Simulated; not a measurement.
# As_O in Al₂O₃: formation energy and charge states

As on an O site (As_O) in Al₂O₃ (R3̄c), in a supercell of 80 atoms. The total energies were computed with PBEsol. Formation energies are given with chemical potentials of the pure elements. For O that is the O-rich limit. Other conditions shift all charge states alike, by an amount that depends on the compounds of As too. Each straight piece belongs to one charge state, whose charge is the slope; dots mark the transition levels.

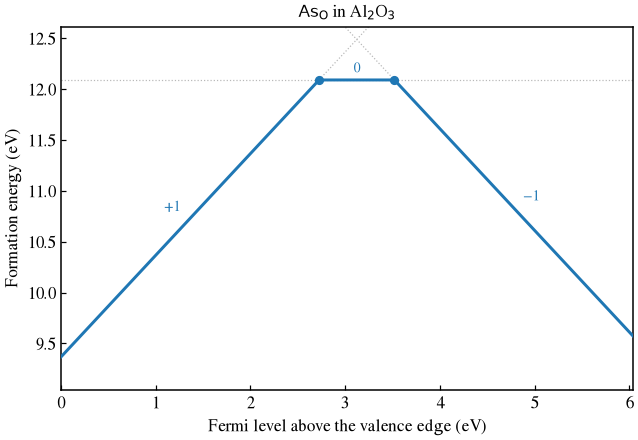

**Which charge state is the lowest with the Fermi level 4.8 eV above the valence edge, and what does the defect cost there?** −1, at 10.81 eV.

**Where is the level ε(0/−1)?** 3.52 eV above the valence edge, which is 2.52 eV below the conduction edge.

**Does it act as a donor or an acceptor when the Fermi level is in the middle of the gap?** Neither: it is neutral there.

Charge states from +1 to −1 were run. The corrections for finite cell size reach 0.44 eV. PBEsol gives a gap of 6.04 eV, probably less than the measured one, and it can misplace deep levels by an eV or more. The chemical potential of As is that of the pure element; where a compound with the host's elements holds it more firmly, the true limit is lower, which raises all these energies alike and leaves the levels alone.

Measured cost of this study's runs, whether or not they are used above, all on 4 threads of Arm Neoverse N1, shared host:

| run | level | formula | atoms | charge | k-mesh | cutoff | runs | wall time |
| --- | --- | --- | --- | --- | --- | --- | --- | --- |
| relaxation of atoms | PBEsol | Al32AsO47 | 80 | -1 | 1×1×1 | 420 eV | 1 | 93 s |
| relaxation of atoms | PBEsol, spin-polarised | Al32AsO47 | 80 | 0 | 1×1×1 | 420 eV | 1 | 3 min |
| relaxation of atoms | PBEsol | Al32AsO47 | 80 | +1 | 1×1×1 | 420 eV | 1 | 4.1 min |
| relaxation of atoms | PBEsol, spin-polarised | Al32AsO47 | 80 | +1 | 1×1×1 | 420 eV | 1 | 3 min |
| relaxation of atoms and bands | PBEsol | Al2O3 | 10 | 0 | 2×2×2 | 420 eV | 1 | 4.5 s |
| SCF, from a saved state | PBEsol | Al32AsO47 | 80 | -1 | 2×2×2 | 420 eV | 1 | 1.7 min |
| SCF, from a saved state | PBEsol, spin-polarised | Al32AsO47 | 80 | 0 | 2×2×2 | 420 eV | 3 | 4 to 4.4 min each |
| SCF and fields at the nuclei, from a saved state | PBEsol, spin-polarised | Al32AsO47 | 80 | 0 | 2×2×2 | 420 eV | 1 | 4.3 min |
| SCF, from a saved state | PBEsol | Al32AsO47 | 80 | +1 | 2×2×2 | 420 eV | 1 | 1.9 min |
| SCF and fields at the nuclei, from a saved state | PBEsol, spin-polarised | Al32AsO47 | 80 | +1 | 2×2×2 | 420 eV | 1 | 4 min |
| SCF and bands | PBEsol | Al2O3 | 10 | 0 | 4×4×4 | 420 eV | 1 | 4.7 s |
| place-levels (post-processing) | PBEsol | Al32AsO47 | 80 | 0 | – | – | 1 | 0.7 s |

Each time is that of one step. Some steps read the files of earlier runs, which need not all be listed here.
